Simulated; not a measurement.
# NaBi(001) (P4/mmm bulk, slab 12 Å thick): relaxation and tunnelling images, part 2 of 2

Aim: relax NaBi(001) (P4/mmm bulk, slab 12 Å thick), then simulate its STM images at several biases.

DFT PBEsol, scalar-relativistic, plane waves, PAW. The steps go on from the part before.

## 3. Densities by energy window

The windows are in eV from the zero of bias; a denser mesh resolves them.

Input file input.yaml:

```yaml
crystal:
  lattice:
    - [3.40520362, 0.0, 0.0]
    - [0.0, 3.40520362, 0.0]
    - [0.0, 0.0, 32.1678467354]
  atoms:
    - { symbol: Na, position: [0.5, 0.5, 0.3108694244] }
    - { symbol: Bi, position: [0.0, 0.0, 0.3865216528] }
    - { symbol: Na, position: [0.5, 0.5, 0.4621738811] }
    - { symbol: Bi, position: [0.0, 0.0, 0.537146796] }
    - { symbol: Na, position: [0.5, 0.5, 0.613145731] }
    - { symbol: Bi, position: [0.0, 0.0, 0.6884802386] }
basis:
  ecutwfc: 420.0
  fft_grid_basis: typed
kpoints:
  mp_grid: { grid: [17, 17, 1] }
hamiltonian:
  xc: pbesol
  pseudopotentials: { kind: paw }
scf:
  occupations: { method: gaussian, width: 0.1 }
output:
  forces: true
  eigenvalues: true
  band_densities:
    - { e_range: [-2.0, -1.0] }
    - { e_range: [-1.0, -0.5] }
    - { e_range: [-0.5, -0.25] }
    - { e_range: [-0.25, 0.0] }
    - { e_range: [0.0, 0.25] }
    - { e_range: [0.25, 0.5] }
    - { e_range: [0.5, 1.0] }
    - { e_range: [1.0, 1.5] }
  band_residual_tolerance: 1.0e-05
  write_potential: true
  elf: true
  write_density: true
  volumetric_format: npy
efield:
  axis: 3
  dipole_correction: true
  ramp_width: 0.04
checkpoint:
  read: start.run
  write: ck
  compress: false
  write_wavefunctions: false
  write_every: 100000
```

The run is started by

```bash
> dft run input.yaml --threads 1 --pin off --max-ram 2211MiB --backend cpu --events-out ev --progress --plain --runs-dir out
```

Log:

```text
Warning: RAYON_NUM_THREADS=1 ignored (pool sized by the plan → 1); use --threads N
Engine: dft, aarch64-unknown-linux-gnu
Pseudopotentials: kind: paw
Pseudopotential: Na, paw, valence charge 9, recommended cutoff 420 eV (normal), Na.paw
Pseudopotential: Bi, paw, valence charge 15, recommended cutoff 420 eV (normal), Bi.paw
Functional definition: PBEsol
  exchange = pbesol_x
  correlation = pbesol_c
Crystal: 6 atoms, lattice volume = 372.999 Å³
Basis set: ecut = 420 eV, 7295 PW (Γ), exchange–correlation on 48×48×432 points (8 copies of the dense FFT grid, shifted against one another)
Bands: 44, of which v1, the nominal top of the filled ones, is band 36 counted from 1 (35 counted from 0)
Symmetry: 8 space group operations
Space group: P4mm (ITA 99), of the structure as read, at distance tolerance 7.2e-5 Å
k-points: 45 of 289
Non-local potential: Na, projectors of the file, l = 0: 3, l = 1: 2, l = 2: 1
Non-local potential: Bi, projectors of the file, l = 0: 2, l = 1: 2, l = 2: 2, l = 3: 2
PAW form: soft (Blöchl's): semilocal exchange-correlation on the pseudo side does not see the compensation charge
PAW frozen core: Na, regenerated for the run's functional, and the local potential with it (the file was generated under x = pbe(κ = 0.804, μ = 0.2195149727645171), c = pbe(β = 0.06672455060314922))
PAW frozen core: Bi, regenerated for the run's functional, and the local potential with it (the file was generated under x = pbe(κ = 0.804, μ = 0.2195149727645171), c = pbe(β = 0.06672455060314922))
PAW one-centre angular grid: Na, 110 points (default); XC on 64 Gauss nodes
PAW one-centre angular grid: Bi, 590 points (default); XC on 64 Gauss nodes
Initial density: read from a saved state, or passed on in memory by an earlier SCF of this step, an earlier step, the calling program or the single point that the run made first
Initial wavefunctions: pseudopotential atomic-orbital guess
Functional: x = pbesol(κ = 0.804, μ = 0.12345679012345678), c = pbesol(β = 0.046)
iter 1 solved again at ethr=3.71e-5 eV; its pass at ethr=3.10e-3 eV (dr2=2.67e-2 eV) is discarded
SCF iter   1: F=—  HF=-41154.613088 eV  |F-HF|=—  |Δ(HF+E_count)|=         —  Δρ=6.55e-4  dr2=2.10e-2  ethr=3.71e-5  p=-0.119 e·Å  D=-5.77e-2 V/Å  ΔV_dip=1.86 eV  dr2_dipole=1.12e-5  V_vac-E_F(+/−)=4.76/2.90 eV  ⟨swp⟩=2.2  Hψ=12242  notcnv=0
efield: sawtooth ramp at fractional position 0.9800 (handed on by an earlier solve), width 0.0400; the density the first Hamiltonian is built on has a dipole p = -0.119 e·Å; the dipole correction subtracts the counter field D = -5.77e-2 V/Å, which shifts the + side's vacuum level by +1.86 eV against the − side's; the planar-averaged density in the ramp window peaks in size at 2.2e-6 e/Å³
preconditioner: auto → LDOS  [metal: Δε(μ)=0.020 eV  Ē_g=7.263 eV  σ=0.100 eV  W_gap=0.11  n_scr=56 (ndim 8)  ℏωp=8.1 eV  f_vac=0.506  D(μ)=2.65/eV (n_scr^D=10)  β→1.0]
SCF iter   2: F=—  HF=-41154.610876 eV  |F-HF|=—  |Δ(HF+E_count)|=   2.21e-3  Δρ=2.50e-4  dr2=1.16e-3  ethr=2.91e-5  p=-0.117 e·Å  D=-5.69e-2 V/Å  ΔV_dip=1.83 eV  dr2_dipole=2.68e-4  V_vac-E_F(+/−)=4.80/2.97 eV  ⟨swp⟩=1.8  Hψ=2261  notcnv=0
SCF iter   3: F=—  HF=-41154.610843 eV  |F-HF|=—  |Δ(HF+E_count)|=   3.34e-5  Δρ=8.84e-5  dr2=9.42e-5  ethr=1.61e-6  p=-0.117 e·Å  D=-5.67e-2 V/Å  ΔV_dip=1.82 eV  dr2_dipole=3.65e-6  V_vac-E_F(+/−)=4.79/2.97 eV  ⟨swp⟩=2.0  Hψ=2607  notcnv=0
SCF iter   4: F=—  HF=-41154.610870 eV  |F-HF|=—  |Δ(HF+E_count)|=   2.72e-5  Δρ=4.51e-5  dr2=1.40e-5  ethr=1.31e-7  p=-0.117 e·Å  D=-5.66e-2 V/Å  ΔV_dip=1.82 eV  dr2_dipole=3.86e-7  V_vac-E_F(+/−)=4.79/2.97 eV  ⟨swp⟩=2.0  Hψ=3059  notcnv=0
SCF iter   5: F=—  HF=-41154.610867 eV  |F-HF|=—  |Δ(HF+E_count)|=   2.69e-6  Δρ=6.23e-6  dr2=6.28e-7  ethr=1.95e-8  p=-0.117 e·Å  D=-5.65e-2 V/Å  ΔV_dip=1.82 eV  dr2_dipole=2.33e-7  V_vac-E_F(+/−)=4.79/2.97 eV  ⟨swp⟩=2.0  Hψ=3058  notcnv=0
SCF iter   6: F=-41154.610868 eV  HF=-41154.610868 eV  |F-HF|=1.69e-8  |Δ(HF+E_count)|=   8.21e-8  Δρ=2.45e-6  dr2=7.05e-8  ethr=1.39e-10  p=-0.116 e·Å  D=-5.65e-2 V/Å  ΔV_dip=1.82 eV  dr2_dipole=3.70e-10  V_vac-E_F(+/−)=4.79/2.97 eV  ⟨swp⟩=22.6  Hψ=18805  notcnv=0
SCF 1 converged in 6 iterations: F = -41154.610868 eV  dr2 = 7.05e-8
NSCF: frozen V_eff on 6 k-points
efield: sawtooth ramp at fractional position 0.9800 (kept from the solve that this one continues, or follows in the run), width 0.0400; the density the first Hamiltonian is built on has a dipole p = -0.116 e·Å; the dipole correction subtracts the counter field D = -5.65e-2 V/Å, which shifts the + side's vacuum level by +1.82 eV against the − side's; the planar-averaged density in the ramp window peaks in size at 2.1e-6 e/Å³
WARN: The input density's exchange-correlation potential varies sharply where the density is thin. Do not read a vacuum level from v_tot or v_xc, or from such a field of the output density. On a cell that repeats whose density bears no net charge and no dipole along the vacuum's axis use v_es (v_loc + v_h of the components); under efield.dipole_correction with no amplitude use v_es + v_field, which holds any external_charges[].barrier, or the levels of the report's work_function block, which leave it out; under a non-zero efield.amplitude the vacuum is tilted and has no level; on a cell that repeats and bears such a dipole with no correction it is tilted too, and efield.dipole_correction with no amplitude gives each side of its ramp a level where efield: is served; in a cell that repeats whose density bears a net charge (total_charge, or a fill off its count) it is curved and has none; of a slab under crystal.periodic whose density bears no net charge use v_es, which has a level on each side, short of where the two are joined; of another it falls or rises all the way out and has none; of a slab beside external_charges read slab_vacuum_level instead, which it has where they leave it neutral. The grid or the basis barely resolves most such structure, and the values can differ between equally converged runs; as a rule a tighter scf.convergence.dr2_threshold does not remove it. Where the density itself ripples (under the LDA too) a higher basis.ecutwfc lessens it. The files hold the spikes' plane waves up to the density's cutoff. Files: v_tot and the like, and their columns of v_z.tsv (output.write_potential); v_xc and the like, and their columns of v_comp_z.tsv (output.write_potential_components); where files of the output density stand in their place, no point of their own thin density is over the threshold below, and this is of outcome.potential() and, of a run that writes arrays (npy), the arrays of these names. Measured: with its Gaussian average of σ = 0.25 Å subtracted twice, the exchange-correlation potential is over 0.1 eV at 18 of the grid points where the equally averaged density (valence and model cores) is under 1e-3 e/Å³, and 0.195 eV at the most among them, at an averaged density of 3.0e-7 e/Å³. See output.write_potential in the manual, Limitations
SCF converged after 6 iterations
Free energy (F): -41154.610868 eV
Harris-Foulkes:  -41154.610868 eV  (|F-HF|=1.69e-8)
Internal energy: -41154.596939 eV  (E = F + TS)
E sigma→0 (E₀):  -41154.603903 eV
Entropy (-TS):   -0.013928 eV (-2.321 meV/atom)
Fermi energy:    1.383555 eV
Dipole field:    D = -0.056529 V/Å  (p = -0.116524 e·Å, saw-weighted, corrected)
Work function:   Φ+ = 4.7915 eV   Φ− = 2.9730 eV
Levels:          The Fermi level and band energies are counted from a zero that moves with the ramp; work functions are not
--- Per-component energies (eV) ---
  E_band       = -1408.011835
  E_kinetic    = 1269.902909
  E_local      = -74581.239717  (includes V_loc(G=0)·N_el)
  E_nonlocal   = 2030.714389
  E_hartree    = 35714.623485
  E_xc         = -563.944466
  E_vxc        = -578.874279  (∫ρ·V_xc dr)
  E_paw        = -32289.190233  (= ΣΔE_a)
  E_vpaw       = -978.996703  (= ΣTr[D̂ρ^β])
  E_aug_tail   = -0.001487  (compensation charges beyond the density's cutoff)
  E_efield     = 0.003293  (sawtooth field / dipole correction)
  E_vefield    = 1.202974  (∫n·V_field dr)
  E_ewald      = 27264.101548
  E_core_change = 0.433338  (= ΣΔE_core)
  E_smearing   = -0.013928  (= −TS)
  E_closure    = -0.000000  (closes the sum)
  Σ components = -41154.610868   (vs F -41154.610868, Δ=0.00e0)
--- Forces (eV/Å), atoms counted from 1 ---
  atom   1  Na    -0.00000000     0.00000000     0.20869288
  atom   2  Bi     0.00000000     0.00000000    -0.23768462
  atom   3  Na     0.00000000     0.00000000     0.02181305
  atom   4  Bi    -0.00000000     0.00000000    -0.02834769
  atom   5  Na     0.00000000     0.00000000     0.01637282
  atom   6  Bi     0.00000000     0.00000000     0.01916607
  max |Σ_I F_I| component: 1.25e-5 eV/Å
--- Band table (eV; the first three rows and the last of 45) ---
  k-point 0: bands = ["-51.4691", "-50.7503", "-50.4900", "-23.5561", "-23.5301", "-23.5301", "-22.8343", "-22.8215", "-22.8215", "-22.5758", "-22.5605", "-22.5605", "-21.2654", "-21.1858", "-21.0685", "-21.0640", "-21.0631", "-21.0161", "-21.0161", "-20.9842", "-20.9837", "-20.9326", "-20.9326", "-20.9122", "-20.8620", "-20.8448", "-20.8448", "-10.5214", "-10.3880", "-10.0583", "-2.5513", "-1.7784", "-0.6416", "0.6362", "2.8918", "3.8883", "4.3526", "4.3526", "4.4863", "4.4863", "4.6762", "4.9274", "4.9274", "5.3030"]
  k-point 1: bands = ["-51.4690", "-50.7503", "-50.4899", "-23.5559", "-23.5318", "-23.5300", "-22.8341", "-22.8232", "-22.8213", "-22.5756", "-22.5623", "-22.5604", "-21.2608", "-21.1812", "-21.0665", "-21.0649", "-21.0595", "-21.0182", "-21.0159", "-20.9861", "-20.9817", "-20.9347", "-20.9324", "-20.9102", "-20.8638", "-20.8468", "-20.8447", "-10.4845", "-10.3516", "-10.0225", "-2.5061", "-1.7348", "-0.6003", "0.6775", "2.8966", "3.7898", "3.8282", "4.0360", "4.3638", "4.3945", "4.5287", "4.7590", "4.9686", "5.3680"]
  k-point 2: bands = ["-51.4688", "-50.7500", "-50.4897", "-23.5554", "-23.5365", "-23.5296", "-22.8336", "-22.8282", "-22.8209", "-22.5751", "-22.5673", "-22.5599", "-21.2480", "-21.1684", "-21.0702", "-21.0602", "-21.0471", "-21.0242", "-21.0154", "-20.9913", "-20.9755", "-20.9407", "-20.9320", "-20.9040", "-20.8689", "-20.8526", "-20.8442", "-10.3751", "-10.2437", "-9.9165", "-2.3720", "-1.6056", "-0.4784", "0.7971", "2.4877", "2.7314", "3.1756", "3.3103", "4.1109", "4.5179", "4.6534", "4.8862", "5.0899", "5.5047"]
  k-point 44: bands = ["-51.4646", "-50.7456", "-50.4853", "-23.5724", "-23.5724", "-23.5455", "-22.8659", "-22.8658", "-22.8225", "-22.6051", "-22.6051", "-22.5640", "-21.1830", "-21.1036", "-21.0710", "-21.0710", "-20.9872", "-20.9872", "-20.9781", "-20.9771", "-20.9609", "-20.8978", "-20.8975", "-20.8974", "-20.8761", "-20.8076", "-20.7809", "-7.5032", "-7.3928", "-7.1460", "-1.1250", "-1.1177", "-0.9717", "-0.9667", "-0.5029", "-0.4987", "1.3968", "2.0830", "2.9351", "3.9772", "4.2822", "4.9789", "5.0492", "5.0819"]
--- Band densities, each state counted as filled ---
  window                                       electrons  max residual (eV)  cut levels
  e_range: [-2, -1]                             3.570934             3.5e-9           0
  e_range: [-1, -0.5]                           1.612457             3.4e-9           0
  e_range: [-0.5, -0.25]                        0.747405             3.4e-9           0
  e_range: [-0.25, 0]                           0.802768             5.9e-9           0
  e_range: [0, 0.25]                            0.719723             3.8e-6           0
  e_range: [0.25, 0.5]                          0.608997             2.9e-6           0
  e_range: [0.5, 1]                             1.107266             3.5e-6           0
  e_range: [1, 1.5]                             1.134948             3.2e-6           0
```

Run time: 2 min. Hardware: 1 thread of Arm Neoverse V1, shared host; peak memory 0.77 GiB.

From the log: work function 4.79 eV (top face), 2.97 eV (bottom face); dipole along +c -0.117 e·Å per cell.

band_densities.tsv:

```
# window	n_electrons	max_residual_ev	n_cut_levels
# fermi_ev = 1.383555
# range_zeros_ev = 1.383555
# range_zeros_ev: from where a range's energies are measured, in spin up and in spin down where the run solves two channels
e_range_-2_-1	3.570934	3.486e-9	0
e_range_-1_-0.5	1.612457	3.442e-9	0
e_range_-0.5_-0.25	0.747405	3.392e-9	0
e_range_-0.25_0	0.802768	5.851e-9	0
e_range_0_0.25	0.719723	3.800e-6	0
e_range_0.25_0.5	0.608997	2.887e-6	0
e_range_0.5_1	1.107266	3.464e-6	0
e_range_1_1.5	1.134948	3.174e-6	0
```

## 4. STM images

The STM signal is simulated in the Tersoff–Hamann approximation, with heights counted from the topmost nucleus.

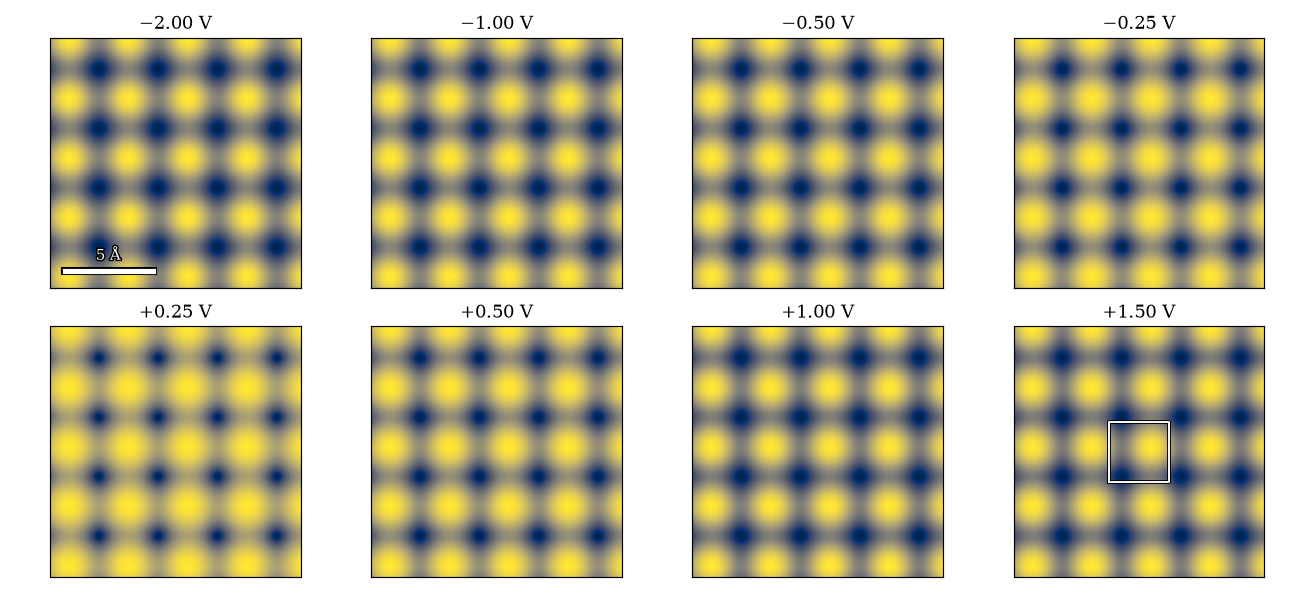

Constant-current images of NaBi(001) (P4/mmm bulk, slab 12 Å thick) at 8 sample biases, each on its own colour scale; the last shows the surface cell.

*How do the images change with bias?*

```
   bias  set point (e/Å³)  corrugation  brightest over
−2.00 V        8.2 × 10⁻⁴        48 pm    top Bi atoms
−1.00 V        4.8 × 10⁻⁴        57 pm    top Bi atoms
−0.50 V        2.7 × 10⁻⁴        65 pm    top Bi atoms
−0.25 V        1.6 × 10⁻⁴        79 pm    top Bi atoms
+0.25 V        5.5 × 10⁻⁵        1.2 Å    top Bi atoms
+0.50 V        1.2 × 10⁻⁴        91 pm    top Bi atoms
+1.00 V        2.4 × 10⁻⁴        69 pm    top Bi atoms
+1.50 V        3.3 × 10⁻⁴        73 pm    top Bi atoms
```

The slab has states at the Fermi level, though not all of them need reach the top face. Its work function (top face) is 4.79 eV.

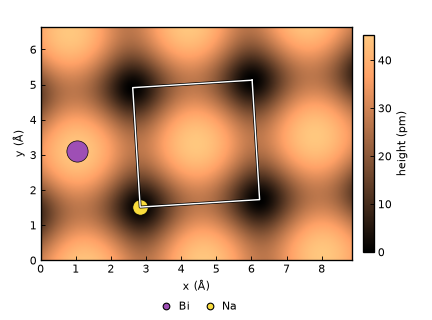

Constant-current image at a set point of 3.0 × 10⁻⁶ e/Å³, bias −0.25 V (filled states); exposed atoms are drawn over one corner and one cell is outlined.

The brightest spots lie over the top Bi atoms; the darkest points are over the Na atoms about 2.4 Å below the slab's top atoms. The corrugation is 45 pm at a mean tip height of 4.5 Å.

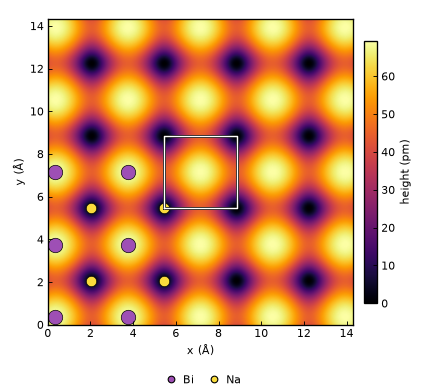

Constant-current image at a set point of 3.9 × 10⁻⁶ e/Å³, bias +0.25 V (empty states); exposed atoms are drawn over one corner and one cell is outlined.

The brightest spots lie over the top Bi atoms; the darkest points are over the Na atoms about 2.4 Å below the slab's top atoms. The corrugation is 69 pm at a mean tip height of 4.0 Å.

## 5. More from the same densities

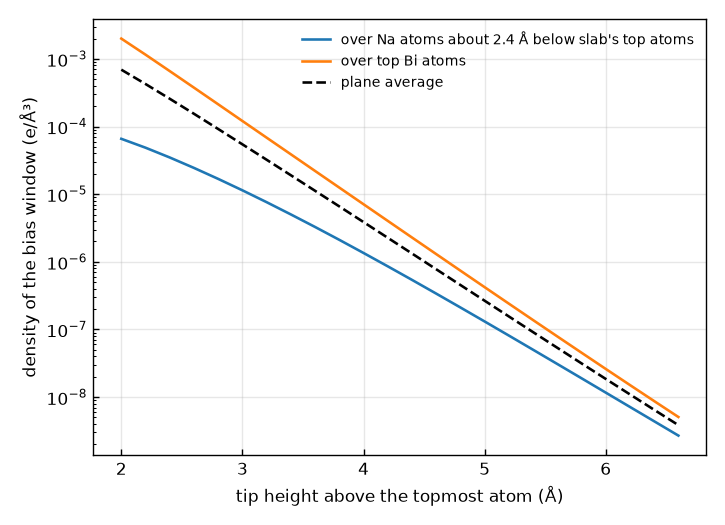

Approach curves over NaBi(001) (P4/mmm bulk, slab 12 Å thick) at a sample bias of +0.25 V.

*Estimate the decay constant and the apparent barrier, and compare with the vacuum level.*

Near 4 Å the plane average falls as exp(−2.67 z/Å), a factor of 14 per ångström, which gives an apparent barrier of 6.8 eV (0.952 eV Å² times the slope squared). The vacuum level lies 4.79 eV above zero bias.

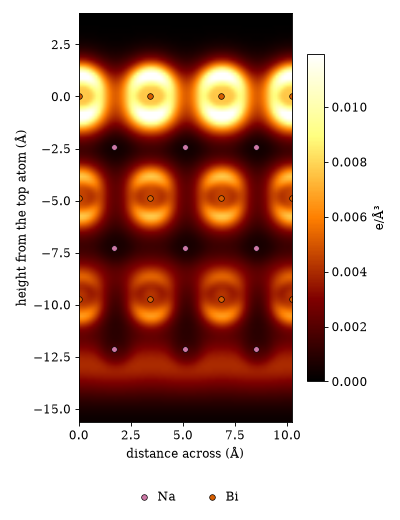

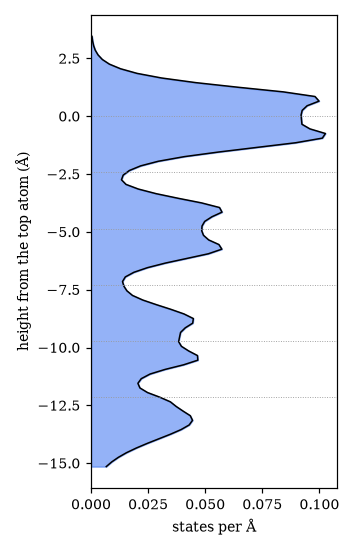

Density of all states between −0.50 and −0.25 eV from the Fermi level in NaBi(001) (P4/mmm bulk, slab 12 Å thick): side view, averaged along the second cell vector, and its sum over planes (dotted lines mark the atomic planes).

The density is that of the smooth PAW orbitals, smoothed near the nuclei.

*How is this energy window spread over the atomic planes?*

The window holds 0.75 states per cell. Shares by plane, top to bottom: Bi 35 %, Na 10 %, Bi 18 %, Na 7 %, Bi 13 %, Na 17 %. 

## 6. Summary of results

This closing draws on all 2 parts.

| quantity | value |
| --- | --- |
| work function, top face | 4.79 eV |
| gap of the slab on its mesh | none (metal) |
| corrugation at −0.25 V, tip 4.5 Å up | 45 pm |
| corrugation at +0.25 V, tip 4.0 Å up | 69 pm |

What this shows: At −0.25 V the brightest spots lie over the top Bi atoms; the darkest points are over the Na atoms about 2.4 Å below the slab's top atoms. At +0.25 V the brightest spots lie over the top Bi atoms; the darkest points are over the Na atoms about 2.4 Å below the slab's top atoms. The model has an s-wave tip and no tip-sample forces.
